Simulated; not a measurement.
# Cd5B3O9F (Cm): the gap up the ladder of methods, part 2 of 2

Aim: the gap of Cd5B3O9F (Cm) at several levels of theory on one structure, with the time that each takes.

Density functionals, hybrids and G0W0, plane waves, PAW. Known limits of the many-body steps: not at the basis limit; d shell near the gap, gap tends to lie low; no spin-orbit coupling; coarse k mesh.

So far. Step 4 (r2SCAN on the 4×4×8 mesh): The gap stands +0.49 eV against PBE, and the valence top moves to (-0.500, -0.500, 0.375). Step 5 (HSE06 on the 2×2×4 mesh): The gap stands +1.62 eV against PBE, and the valence top moves to (-0.500, -0.500, 0.250).

In doubt: masses and optical values from hybrid runs of this build are listed as unsure (step 7), which bears on the screening that GW takes from such a start.

### Step 6. G0W0@PBE, 2×2×4 mesh, 1098 empty bands, screening to 170 eV, PAW set soft_1 files

G0W0 replaces the xc potential by the self-energy, built once from these orbitals. Only a window of levels is corrected, while the sums run over the empty bands that the input names. This step takes PAW set soft_1 files.

This step: G0W0 on PBE, plane waves, PAW; PAW set soft_1.

File input.yaml:

```yaml
crystal:
  lattice:
    - [4.0285, -7.983, 0.0]
    - [4.0285, 7.983, 0.0]
    - [-0.6021197902, 0.0, 3.3940036473]
  atoms:
    - { symbol: Cd, position: [0.2462962727, 0.2462962727, 0.7899811322] }
    - { symbol: Cd, position: [0.9724298757, 0.7350402179, 0.0744799693] }
    - { symbol: Cd, position: [0.7350402179, 0.9724298757, 0.0744799693] }
    - { symbol: Cd, position: [0.6518400433, 0.2985555541, 0.4174582514] }
    - { symbol: Cd, position: [0.2985555541, 0.6518400433, 0.4174582514] }
    - { symbol: B, position: [0.9595232564, 0.3532987672, 0.8339259883] }
    - { symbol: B, position: [0.3532987672, 0.9595232564, 0.8339259883] }
    - { symbol: B, position: [0.5970488156, 0.5970488156, 0.4660324346] }
    - { symbol: O, position: [0.8957514981, 0.4406553772, 0.0302231762] }
    - { symbol: O, position: [0.4406553772, 0.8957514981, 0.0302231762] }
    - { symbol: O, position: [0.7586236526, 0.6079587451, 0.5121223716] }
    - { symbol: O, position: [0.6079587451, 0.7586236526, 0.5121223716] }
    - { symbol: O, position: [0.1508703834, 0.4397995868, 0.8504555134] }
    - { symbol: O, position: [0.4397995868, 0.1508703834, 0.8504555134] }
    - { symbol: O, position: [0.4245597349, 0.4245597349, 0.371582259] }
    - { symbol: O, position: [0.8258058128, 0.1739893998, 0.6271527944] }
    - { symbol: O, position: [0.1739893998, 0.8258058128, 0.6271527944] }
    - { symbol: F, position: [0.0403730065, 0.0403730065, 0.1848680449] }
kpoints:
  mp_grid: { grid: [2, 2, 4] }
hamiltonian:
  xc: pbe
  pseudopotentials: { kind: paw, paw: { folder: soft_1 } }
scf:
  occupations: { method: fixed }
gw:
  n_empty_bands: 1098
  ecut_chi: 170.0
  qp_bands: [v4, c4]
  qp_kpoints: band_edges
  screening: { model: contour_deformation }
```

The run is started by

```console
$ dft run input.yaml --threads 2 --pin off --max-ram 92160MiB --backend cuda --events-out ev --progress --plain --runs-dir out --devices 1 --max-vram 13GiB
```

Numbers of over 12 decimals in the logs are rounded to 6 here.

The program printed:

```text
GPUs: using 1 of 1 available (devices: 1).
[...]
GPU FFT provider: cuFFT
GPU libraries: cuBLAS 13.8.2, cuFFT 12.4.0, cuSOLVER 12.3.4
Crystal: 18 atoms, lattice volume = 218.299 Å³
Basis set: ecut = 420 eV, 4281 PW (Γ)
Bands: 103, of which v1, the nominal top of the filled ones, is band 85 counted from 1 (84 counted from 0)
Symmetry: 2 space group operations
[...]
k-points: 9 of 16 (time reversal used)
[...]
0    89     13.2459   -12.3235    -4.0425   -17.3385  0.7986    14.2312    14.2185  root
[...]
8    86     12.8930    -9.0911    -4.5114   -14.5085  0.8191    13.8086    13.7990  root
     8    87     13.6587   -10.8603    -4.4966   -16.3336  0.8061    14.6482    14.6354  root
     8    88     13.7289    -9.8403    -4.6707   -15.4554  0.8086    14.6857    14.6733  root
     8    89     13.9855   -11.1229    -4.3878   -16.5421  0.8012    15.0330    15.0168  root
[key lines of the parts left out:]
SCF converged after 13 iterations
Free energy (F): -47662.141379 eV
Fermi energy:    8.191277 eV
```

Wall time 97 s (1 × NVIDIA H100 80GB HBM3 (shared by 6 runs) with 2 threads of AMD EPYC 7R13 (Zen 3), shared host); peak memory 3.9 GiB.

This step gave:

| Property | Result |
| --- | --- |
| bands summed | 1183 |
| RPA ε∞ on this mesh (eigenvalues) | 3.396, 3.646, 3.770 |
| plane waves in the screening matrix | 1101 |
| G0W0 gap on the mesh | 3.256 eV |
| k of the valence top | -0.5, -0.5, 0.25 |
| k of the conduction bottom | 0, 0, 0 |
| starting gap on the mesh | 1.746 eV |
| least direct G0W0 gap on the computed points | 3.324 eV |

The gap on the mesh goes from 1.75 eV to 3.26 eV, a correction of +1.51 eV. Between the two edge states, bare exchange in place of the xc potential would open the gap by 9.63 eV, and correlation takes back 8.12 eV.

### Step 7. G0W0@HSE06, 2×2×4 mesh, 1098 empty bands, screening to 170 eV, PAW set soft_1 files

The same correction from a different start measures what one shot leaves open.

This step: G0W0 on HSE06, plane waves, PAW; PAW set soft_1.

Changes to input.yaml since step 6:

```diff
@@ -27,3 +27,3 @@
 hamiltonian:
-  xc: pbe
+  xc: hse06
   pseudopotentials: { kind: paw, paw: { folder: soft_1 } }
```

The program printed:

```text
GPUs: using 1 of 1 available (devices: 1).
[...]
GPU FFT provider: cuFFT
GPU libraries: cuBLAS 13.8.2, cuFFT 12.4.0, cuSOLVER 12.3.4
Crystal: 18 atoms, lattice volume = 218.299 Å³
Basis set: ecut = 420 eV, 4281 PW (Γ)
Bands: 103, of which v1, the nominal top of the filled ones, is band 85 counted from 1 (84 counted from 0)
Symmetry: 2 space group operations
[...]
k-points: 9 of 16 (time reversal used)
[...]
0    88     13.8351    -8.9067    -3.8903   -13.3969  0.8509    14.4375    14.4349  root
     0    89     13.8908   -11.3629    -3.8637   -15.9820  0.8382    14.6503    14.6461  root
[...]
8    86     13.5916    -8.4477    -4.2450   -13.3455  0.8531    14.2472    14.2444  root
     8    87     14.3978   -10.0637    -4.2525   -15.0180  0.8437    15.1032    15.0996  root
     8    88     14.4758    -9.1061    -4.3924   -14.1591  0.8456    15.1396    15.1364  root
     8    89     14.7062   -10.1470    -4.0748   -14.9763  0.8410    15.4651    15.4607  root
[key lines of the parts left out:]
Free energy (F): -47679.540322 eV
Fermi energy:    7.018120 eV
```

Wall time 4.4 min (1 × NVIDIA H100 80GB HBM3 (shared by 6 runs) with 2 threads); peak memory 4.1 GiB; 5.5 min of CPU time.

Numbers from this step:

| Property | Result |
| --- | --- |
| bands summed | 1183 |
| RPA ε∞ on this mesh (eigenvalues) | 2.801, 2.905, 2.991 |
| plane waves in the screening matrix | 1101 |
| G0W0 gap on the mesh | 4.135 eV |
| k of the valence top | -0.5, -0.5, 0.25 |
| k of the conduction bottom | 0, 0, 0 |
| starting gap on the mesh | 3.356 eV |
| least direct G0W0 gap on the computed points | 4.206 eV |

Against the run with 2×2×4 mesh, 1098 empty bands, screening to 170 eV, PAW set soft_1 files on PBE, the gap moves by +0.88 eV, while the start moved by +1.61 eV.

### Step 8. All levels together

Times are wall times on 1 × NVIDIA H100 80GB HBM3 (shared by 6 runs) with 2 threads of AMD EPYC 7R13 (Zen 3), shared host, good to a factor of about two. G0W0 rows are gaps on the mesh, lowered by the amount that the mesh misses the start's edges, a rough step that assumes the same correction there, and left as they are where G0W0 moved an edge. Each GW time includes its own self-consistent start, and the row with a band path holds that path's cost.

```csv
level,mesh,"empty bands, cutoff",gap (eV),least direct gap (eV),time
PBE,4×4×8,-,1.73,1.80,25 s
PBE+SOC,4×4×8,-,1.73,1.80,20 s
r2SCAN,4×4×8,-,2.22,2.29,26 s
HSE06,2×2×4,-,3.36,3.41,60 s
G0W0@PBE,2×2×4,"1098, 170 eV",3.24,-,97 s
G0W0@HSE06,2×2×4,"1098, 170 eV",4.14,-,4.4 min
```

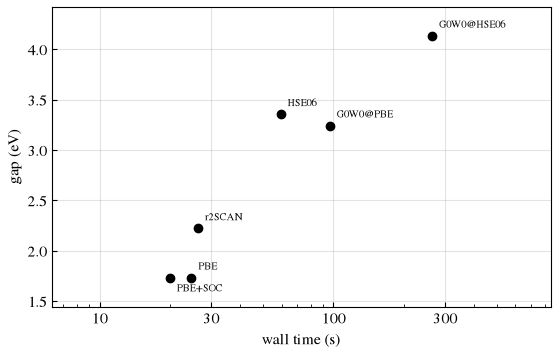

Gap against wall time for each level.

### Step 9. Results

* PBE: 1.73 eV
* PBE+SOC: 1.73 eV
* r2SCAN: 2.22 eV
* HSE06: 3.36 eV
* G0W0@PBE: 3.24 eV (1183 bands)
* G0W0@HSE06: 4.14 eV (1183 bands)
* how G0W0 is read: gap on the mesh, lowered by the amount that the mesh misses the start's edges, a rough step that assumes the same correction there
* known limits: not at the basis limit; d shell near the gap, gap tends to lie low; no spin-orbit coupling; coarse k mesh

In words: The lowest rung within 0.25 eV of G0W0@PBE is HSE06 (3.36 eV), though that yardstick moves with the start of G0W0. Of the functionals, HSE06 lies nearest G0W0@PBE (+0.11 eV). The G0W0 values span 0.89 eV over their starting points, which themselves span 1.62 eV. Spin-orbit coupling changes the PBE gap by −0.004 eV; only rows marked SOC hold it. Bands and cutoff are finite, so the gap is not at the basis limit. The miss can reach some tenths of an eV and take either sign; the mesh is an error of its own. The 2×2×4 mesh is coarse for this cell (its supercell is 14 Å along the shortest edge). The RPA ε∞ on it, from the PBE start, is 3.40, 3.65 and 3.77; such meshes misread the long-range screening, most where the gap is narrow. A d shell, filled or nearly so, lies near the gap. One-shot GW converges very slowly in bands there, not always from below, and on a semilocal start the gap tends to come out low; starts rich in exact exchange can overshoot instead.

[Paths, hosts, dates, memory and timing lines, banners, echoed tables and standing remarks are left out of the program output.]

[Logs are printed without paths, hosts, clocks, repeated set-up lines and the standing remarks that a program may print on its own settings, such as how far it seeks lower states.]

[Runs of the session that timed out or met a known fault of the program may be left out.]

[Cells called generated may have been cut or substituted from an entry of the Crystallography Open Database or the Materials Project.]

[Hosts, paths, dates, database ids (printed as entryN), source tags and the programs' standing remarks are cut or masked in the printed files.]
